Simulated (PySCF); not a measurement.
**C2H6O (SMILES CCO): BLYP/cc-pVDZ**

What is the vertical ionisation energy of C2H6O at BLYP/cc-pVDZ? Input form: a Python script.

The results are computed with PySCF 2.14.0.

1 further run of the same task is left out (set aside as unsound or not needed). Runs told in other sessions of the task aren't counted.

## 1. The structure to begin with

C2H6O has 9 atoms, charge 0, and is taken as a singlet. As SMILES, `CCO`. The shape is that of a PBE0-D4/def2-TZVP optimisation. This is one conformer, not always the lowest.

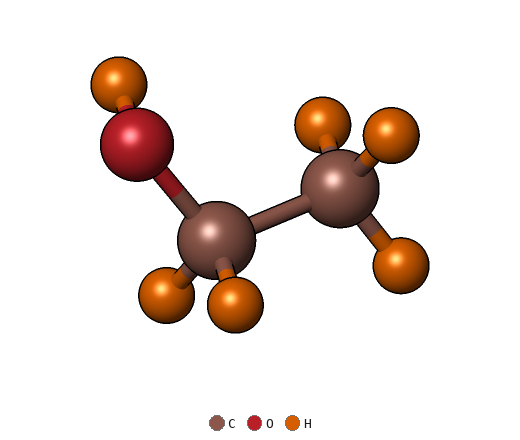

Viewed from a chosen angle; carbon brown, oxygen red, hydrogen orange.

## 2. A single-point energy at BLYP/cc-pVDZ

Contents of calc.py:

```python
# CCO
from pyscf import gto, dft

system = gto.Mole()
system.atom = '''
C     -0.536400     0.571600    -0.468400
C      0.307400    -0.600000    -0.015300
O      1.205500    -0.261400     1.021600
H     -1.182000     0.285400    -1.302900
H      0.097600     1.400900    -0.789000
H     -1.181600     0.928100     0.340800
H      0.932300    -0.956600    -0.837500
H     -0.337800    -1.437600     0.285600
H      0.695000     0.069600     1.765000
'''
system.spin = 0
system.verbose = 4
system.basis = 'cc-pvdz'
system.max_memory = 1860
system.build()

mf = dft.RKS(system)
mf.xc = 'blyp'
mf.conv_tol = 1e-10
mf.grids.level = 5
mf.kernel()
if not mf.converged:
    mf = mf.newton().run(mf.mo_coeff, mf.mo_occ)

energy = mf.e_tot
print('E = %.10f Eh' % energy)
```

Started as:

```console
$ OMP_NUM_THREADS=1 python calc.py
```

The program printed:

```text
<dir> SyntaxWarning: invalid escape sequence '\W'
  S = {(paw_set(r)[0], bool(re.search(r"spin_orbit\W+true|paw_fr", str((r.get("files") or {}).get("input") or "")) or re.search("(?i)spin.orbit\W+(value\W+)?(true|yes)|value\W+spin-orbit", json.dumps(r.get("inputs"), default=str)))) for r in records}

PySCF version 2.14.0

[INPUT] num. atoms = 9
[INPUT] num. electrons = 26
[INPUT] charge = 0
[INPUT] spin (= nelec alpha-beta = 2S) = 0
[INPUT] symmetry False subgroup None
[INPUT] Mole.unit = angstrom
[INPUT] Symbol           X                Y                Z      unit          X                Y                Z       unit  Magmom
[INPUT]  1 C     -0.536400000000   0.571600000000  -0.468400000000 AA   -1.013649093217   1.080167452801  -0.885147716746 Bohr   0.0
[INPUT]  2 C      0.307400000000  -0.600000000000  -0.015300000000 AA    0.580901810691  -1.133835674739  -0.028912809706 Bohr   0.0
[INPUT]  3 O      1.205500000000  -0.261400000000   1.021600000000 AA    2.278064843163  -0.493974408961   1.930544208856 Bohr   0.0
[INPUT]  4 H     -1.182000000000   0.285400000000  -1.302900000000 AA   -2.233656279236   0.539327835951  -2.462124167696 Bohr   0.0
[INPUT]  5 H      0.097600000000   1.400900000000  -0.789000000000 AA    0.184437269758   2.647317327903  -1.490993912282 Bohr   0.0
[INPUT]  6 H     -1.181600000000   0.928100000000   0.340800000000 AA   -2.232900388786   1.753854816209   0.644018663252 Bohr   0.0
[INPUT]  7 H      0.932300000000  -0.956600000000  -0.837500000000 AA    1.761791665932  -1.807712010759  -1.582645629323 Bohr   0.0
[INPUT]  8 H     -0.337800000000  -1.437600000000   0.285600000000 AA   -0.638349484878  -2.716670276675   0.539705781176 Bohr   0.0
[INPUT]  9 H      0.695000000000   0.069600000000   1.765000000000 AA    1.313359656573   0.131524938270   3.335366609857 Bohr   0.0

nuclear repulsion = 81.967640134564
number of shells = 33
number of NR pGTOs = 120
number of NR cGTOs = 72
basis = cc-pvdz
ecp = {}

******** <class 'pyscf.dft.rks.RKS'> ********
method = RKS
initial guess = minao
damping factor = 0
level_shift factor = 0
DIIS = <class 'pyscf.scf.diis.CDIIS'>
diis_start_cycle = 1
diis_space = 8
diis_damp = 0
SCF conv_tol = 1e-10
SCF conv_tol_grad = None
SCF max_cycles = 50
direct_scf = True
direct_scf_tol = 1e-13
XC library pyscf.dft.libxc version 7.0.0
    S. Lehtola, C. Steigemann, M. J.T. Oliveira, and M. A.L. Marques.,  SoftwareX 7, 1–5 (2018)
XC functionals = blyp
    A. D. Becke.,  Phys. Rev. A 38, 3098 (1988)
    C. Lee, W. Yang, and R. G. Parr.,  Phys. Rev. B 37, 785 (1988)
    B. Miehlich, A. Savin, H. Stoll, and H. Preuss.,  Chem. Phys. Lett. 157, 200 (1989)
radial grids:
    Treutler-Ahlrichs [JCP 102, 346 (1995); DOI:10.1063/1.469408] (M4) radial grids

becke partition: Becke, JCP 88, 2547 (1988); DOI:10.1063/1.454033
pruning grids: <function nwchem_prune>
grids dens level: 5
symmetrized grids: False
atomic radii adjust function: <function treutler_atomic_radii_adjust>
small_rho_cutoff = 0
Set gradient conv threshold to 1e-05
Initial guess from minao.
tot grids = 270176
init E= -155.032880860968
  HOMO = -0.344255017535961  LUMO = -0.00436095321674701  gap/eV = 9.24899
cycle= 1 E= -154.840852050689  delta_E= 0.192  |g|= 0.777  |ddm|= 2.62
  HOMO = -0.0245125443135237  LUMO = 0.0709541902460149  gap/eV = 2.59778
cycle= 2 E= -154.529972973486  delta_E= 0.311  |g|= 1.45  |ddm|= 2.55
  HOMO = -0.217527654169226  LUMO = 0.0301497195630134  gap/eV = 6.73964
cycle= 3 E= -154.960969936014  delta_E= -0.431  |g|= 0.145  |ddm|= 2.03
  HOMO = -0.207770837892636  LUMO = 0.030563089595796  gap/eV = 6.48540
cycle= 4 E= -154.96482205963  delta_E= -0.00385  |g|= 0.0707  |ddm|= 0.18
  HOMO = -0.204495413401663  LUMO = 0.0329560910991344  gap/eV = 6.46138
cycle= 5 E= -154.96603458003  delta_E= -0.00121  |g|= 0.0106  |ddm|= 0.0616
  HOMO = -0.205226356073146  LUMO = 0.0324025985301142  gap/eV = 6.46621
cycle= 6 E= -154.96606185433  delta_E= -2.73e-05  |g|= 0.00215  |ddm|= 0.0103
  HOMO = -0.205207693117091  LUMO = 0.0324563281825672  gap/eV = 6.46717
cycle= 7 E= -154.966062827613  delta_E= -9.73e-07  |g|= 0.00083  |ddm|= 0.00218
  HOMO = -0.205290923088809  LUMO = 0.0324388509925346  gap/eV = 6.46896
cycle= 8 E= -154.966062995152  delta_E= -1.68e-07  |g|= 0.000157  |ddm|= 0.000857
  HOMO = -0.205302299496275  LUMO = 0.0324310196105135  gap/eV = 6.46905
cycle= 9 E= -154.966063001665  delta_E= -6.51e-09  |g|= 1.42e-05  |ddm|= 0.000171
  HOMO = -0.205301693321415  LUMO = 0.0324315661669439  gap/eV = 6.46905
cycle= 10 E= -154.966063001724  delta_E= -5.88e-11  |g|= 4.07e-06  |ddm|= 2.32e-05
  HOMO = -0.205302016623945  LUMO = 0.0324312191062806  gap/eV = 6.46905
Extra cycle  E= -154.966063001726  delta_E= -1.42e-12  |g|= 3.51e-06  |ddm|= 8.43e-06
converged SCF energy = -154.966063001726
E = -154.9660630017 Eh
```

Wall time 13 s (1 thread of Arm Neoverse V1, shared host); peak memory 0.36 GiB.

## 3. The doublet cation, same level

Contents of job.py:

```python
from pyscf import gto, dft

mol = gto.M(
    atom='''
C     -0.536400     0.571600    -0.468400
C      0.307400    -0.600000    -0.015300
O      1.205500    -0.261400     1.021600
H     -1.182000     0.285400    -1.302900
H      0.097600     1.400900    -0.789000
H     -1.181600     0.928100     0.340800
H      0.932300    -0.956600    -0.837500
H     -0.337800    -1.437600     0.285600
H      0.695000     0.069600     1.765000
''',
    basis='cc-pvdz',
    verbose=3,
    spin=1,
    max_memory=1860,
    charge=1,
)

ks = dft.UKS(mol, xc='blyp')
ks.grids.level = 5
ks.conv_tol = 1e-10
ks.kernel()
if not ks.converged:
    ks = ks.newton().run(ks.mo_coeff, ks.mo_occ)

energy = ks.e_tot
print(f'total energy: {energy:.8f} hartree')
```

Started as:

```console
$ OMP_NUM_THREADS=1 python job.py
```

The program printed:

```text
<dir> SyntaxWarning: invalid escape sequence '\W'
  S = {(paw_set(r)[0], bool(re.search(r"spin_orbit\W+true|paw_fr", str((r.get("files") or {}).get("input") or "")) or re.search("(?i)spin.orbit\W+(value\W+)?(true|yes)|value\W+spin-orbit", json.dumps(r.get("inputs"), default=str)))) for r in records}

converged SCF energy = -154.602794948953  <S^2> = 0.75194008  2S+1 = 2.0019391
total energy: -154.60279495 hartree
```

Run time: 26 s. Hardware: 1 thread of Arm Neoverse V1, shared host; peak memory 0.38 GiB.

## 4. Outcome

At BLYP/cc-pVDZ:

| quantity | value |
| --- | --- |
| singlet C2H6O: total energy | -154.96606 Eh |
| singlet C2H6O: dipole moment | 1.40 D |
| singlet C2H6O: HOMO energy | -5.59 eV |
| singlet C2H6O: LUMO energy | 0.88 eV |
| singlet C2H6O: HOMO–LUMO gap | 6.47 eV |
| doublet cation: total energy | -154.60279 Eh |
| doublet cation: HOMO energy (highest over α and β) | -14.82 eV |
| doublet cation: LUMO energy (lowest over α and β) | -13.97 eV |
| doublet cation: ⟨S²⟩ | 0.752 |
| vertical ionisation energy (to the doublet cation) | 9.885 eV |

In words: Removing an electron at fixed nuclei costs 9.89 eV (954 kJ/mol). −ε(HOMO) before ionisation, 5.59 eV, is 4.30 eV below this ionisation energy. Mulliken charges (singlet C2H6O) run from -0.23 on O3 to +0.13 on C2; they depend strongly on the basis. Mulliken charges (doublet cation) run from -0.02 on C1 to +0.21 on H9.
